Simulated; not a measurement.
**GaH₃ (singlet): one geometry, many settings**

Aim: run GaH₃ (singlet) at one geometry under a spread of methods and options, and see what each costs and gives.

Method: the settings change from run to run; program: unnamed code, Gaussian basis.

23 further runs of the same task are left out: 8 for a known fault of the program, 6 that didn't finish, 9 set aside as unsound or not needed. Runs told in other sessions of the task aren't counted.

## 1. What is computed

The geometry is a PBE0/def2-TZVP stationary point (not a proven minimum) of the parent state, kept for this charge and spin. No spin-orbit coupling is included. The filled d shell of Ga may be among the frozen orbitals whatever the setting's name suggests.

4 atoms, charge 0, spin multiplicity 1.

Atoms are counted from 1 here; the program's logs count them from 0.

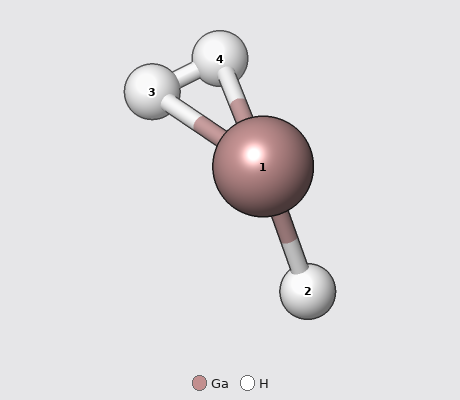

The structure; gallium pink, hydrogen white; atoms are numbered from 1 in the order of the file.

## 2. CCSDT(Q)/B/def2-mTZVP

File in.yaml:

```yaml
crystal:
  periodic: [false, false, false]
  atoms:
    - {symbol: Ga, position_ang: [0.000000, 0.027726, -0.045695]}
    - {symbol: H, position_ang: [0.000000, -1.477599, -0.541473]}
    - {symbol: H, position_ang: [0.405418, -0.220158, 1.851181]}
    - {symbol: H, position_ang: [-0.405418, -0.220158, 1.851181]}
basis:
  gaussian: {orbitals: def2-mTZVP}
magnetization: {spin_polarized: false}
hamiltonian: {xc: {name: B3LYP}, pseudopotentials: {relativity: none}}
correlation: {method: ccsdt_q_b, electrons: outside_noble_gas}
```

Run with:

```
> dft run in.yaml --threads 1 --pin off --events-out ev --progress --plain --max-ram 2393MiB
```

Output, shortened:

```text
Functional definition: B3LYP
  name "B3LYP"
  cite "Stephens, Devlin, Chabalowski & Frisch, J. Phys. Chem. 98, 11623 (1994) doi:10.1021/j100096a001"
  cite "Becke, Phys. Rev. A 38, 3098 (1988) doi:10.1103/PhysRevA.38.3098"
  cite "Lee, Yang & Parr, Phys. Rev. B 37, 785 (1988) doi:10.1103/PhysRevB.37.785"
  cite "Vosko, Wilk & Nusair, Can. J. Phys. 58, 1200 (1980) doi:10.1139/p80-159"
[...]
726 factors; integrals over basis functions are off by at most 2.1e-7 eV
[...]
mean field -52425.75678594 eV, -1926.6110264289 hartree, gradient 3.9e-6 eV, S^2 0.000000; 0 other end points of the search recorded, 0 dependent functions left out
14 core orbitals not correlated: weight in the atoms' cores, before any rotation towards them, 0.998 or more for the frozen orbitals, at most 0.001 for the correlated occupied ones
reference -52378.13636202 eV, -1924.8610081281 hartree; 3, 3 occupied and 28, 28 virtual orbitals, 726 factors
second order -1.92804191 eV of doubles, -0.14539109 eV of singles
cycle   1  -2.49765407 eV  change   -4.3e-1 eV  update   6.5e-2
[...]
cycle  15  -2.77876421 eV  change    3.4e-8 eV  update   1.2e-7
perturbative correction -0.00130938 eV, -0.0000481190 hartree
Total energy: -52380.91643561 eV, -1924.9631739484 hartree
```

Run time: 1.4 s. Hardware: 1 thread of Intel Xeon Platinum 8488C, shared host.

From the report: correlation -2.7801 eV; T1 0.021; largest double amplitude 0.11. The orbitals are Kohn-Sham ones, so correlation energy and T1 don't compare with those on Hartree-Fock orbitals.

## 3. CCSDT on RHF/STO-3G

Edit in.yaml of step 2 so:

```diff
@@ -8,5 +8,4 @@
 basis:
-  gaussian: {orbitals: def2-mTZVP}
+  gaussian: {orbitals: STO-3G, point_charges: [{charge: 1.00, position_ang: [4.531, -0.213, -0.529]}]}
 magnetization: {spin_polarized: false}
-hamiltonian: {xc: {name: B3LYP}, pseudopotentials: {relativity: none}}
-correlation: {method: ccsdt_q_b, electrons: outside_noble_gas}
+correlation: {method: ccsdt, electrons: outside_noble_gas, diis_vectors: 4}
```

Same command.

Output, shortened:

```text
Functional definition: HF
  name "HF"
  cite "Fock, Z. Phys. 61, 126 (1930) doi:10.1007/BF01340294"
  parent pbe
[...]
249 factors; integrals over basis functions are off by at most 3.5e-8 eV
[...]
mean field -51767.83781726 eV, -1902.4329502835 hartree, gradient 2.9e-6 eV, S^2 0.000000; 10 other end points of the search recorded, 0 dependent functions left out; unrestricted orbitals would lower it
[...]
determinant -51767.83781726 eV, -1902.4329502835 hartree, with singles and doubles -51769.38857499 eV, -1902.4899395790 hartree
determinant -51767.82469673 eV, -1902.4324681130 hartree, with singles and doubles -51769.38468139 eV, -1902.4897964918 hartree
determinant -51764.51304973 eV, -1902.3107673303 hartree, with singles and doubles -51765.52386643 eV, -1902.3479141591 hartree
determinant -51767.83781726 eV, -1902.4329502835 hartree, with singles and doubles -51769.38862483 eV, -1902.4899414105 hartree
determinant -51767.82469673 eV, -1902.4324681130 hartree, with singles and doubles -51769.38495942 eV, -1902.4898067091 hartree
unrestricted determinant -51772.36654032 eV, -1902.5993777862 hartree, S^2 1.0062
14 core orbitals not correlated, not the lowest: weight in the atoms' cores, before any rotation towards them, 0.709 or more for the frozen orbitals, at most 0.061 for the correlated occupied ones
reference -51767.83781726 eV, -1902.4329502835 hartree; 3, 3 occupied and 4, 4 virtual orbitals, 249 factors
second order -0.97793059 eV of doubles, -0.00000000 eV of singles
cycle   1  -1.32104901 eV  change   -3.4e-1 eV  update   6.0e-2
[...]
cycle  12  -1.55675603 eV  change    7.4e-7 eV  update   3.8e-7
WARN: the method's energy lies above the unrestricted determinant's, so it is not that of the lowest state
Total energy: -51769.39457329 eV, -1902.4901600125 hartree
```

Wall time 1.9 s (1 thread of Intel Xeon Platinum 8488C, shared host).

From the report: correlation -1.5568 eV; T1 0.009; largest double amplitude 0.12. The report marks this result as in doubt.

## 4. CCSDT(Q)/B on RHF/6-31G*

Edit in.yaml of step 3 so:

```diff
@@ -8,4 +8,5 @@
 basis:
-  gaussian: {orbitals: STO-3G, point_charges: [{charge: 1.00, position_ang: [4.531, -0.213, -0.529]}]}
+  gaussian: {orbitals: "6-31G*", point_charges: [{charge: -0.50, position_ang: [3.633, 0.253, -0.033]}]}
 magnetization: {spin_polarized: false}
-correlation: {method: ccsdt, electrons: outside_noble_gas, diis_vectors: 4}
+correlation: {method: ccsdt_q_b, electrons: valence}
+scf: {lower_state_search: light}
```

Same command.

Output, shortened:

```text
Functional definition: HF
  name "HF"
  cite "Fock, Z. Phys. 61, 126 (1930) doi:10.1007/BF01340294"
  parent pbe
[...]
696 factors; integrals over basis functions are off by at most 1.6e-7 eV
[...]
mean field -52371.06499042 eV, -1924.6011400151 hartree, gradient 3.3e-6 eV, S^2 0.000000; 0 other end points of the search recorded, 0 dependent functions left out; unrestricted orbitals would lower it
9 core orbitals not correlated: weight in the atoms' cores, before any rotation towards them, 1.000 or more for the frozen orbitals, at most 0.000 for the correlated occupied ones
reference -52371.06499042 eV, -1924.6011400151 hartree; 8, 8 occupied and 24, 24 virtual orbitals, 696 factors
second order -6.95144751 eV of doubles, -0.00000000 eV of singles
cycle   1  -6.64136700 eV  change    3.1e-1 eV  update   9.1e-2
[...]
cycle  17  -7.22351281 eV  change   -5.0e-7 eV  update   1.1e-6
perturbative correction 0.00730764 eV, 0.0002685507 hartree
Total energy: -52378.28119560 eV, -1924.8663306640 hartree
```

It took 8 s on 1 thread of Intel Xeon Platinum 8488C, shared host; peak memory 0.28 GiB.

From the report: correlation -7.2162 eV; T1 0.012; largest double amplitude 0.09.

## 5. The runs in one table

 † marks a result that the program doubts.

| level | correlated | functions | energy (eV) | time |
| --- | --- | --- | --- | --- |
| CCSDT(Q)/B/def2-mTZVP (on B3LYP orbitals) | outside noble gas | 45 | -52380.9164 | 1.4 s |
| CCSDT on RHF/STO-3G (beside a point charge) † | outside noble gas | 21 | -51769.3946 | 1.9 s |
| CCSDT(Q)/B on RHF/6-31G* (beside a point charge) | valence | 41 | -52378.2812 | 8 s |

## 6. Summary of results

```
quantity                                                  value
    runs                                                      3
quickest       CCSDT(Q)/B/def2-mTZVP (on B3LYP orbitals), 1.4 s
 slowest  CCSDT(Q)/B on RHF/6-31G* (beside a point charge), 8 s
```

What this shows: Total energies in different bases, with other cores or another treatment of relativity can't be set against each other. «valence» and «outside noble gas» are the program's key words; the logs give how many orbitals each freezes, and for Ga to Kr the 3d shell needn't follow the word's plain sense. CCSDT(Q)/B on RHF/6-31G* (beside a point charge) took 6 times as long as CCSDT(Q)/B/def2-mTZVP (on B3LYP orbitals); the jobs differ in more than the method.
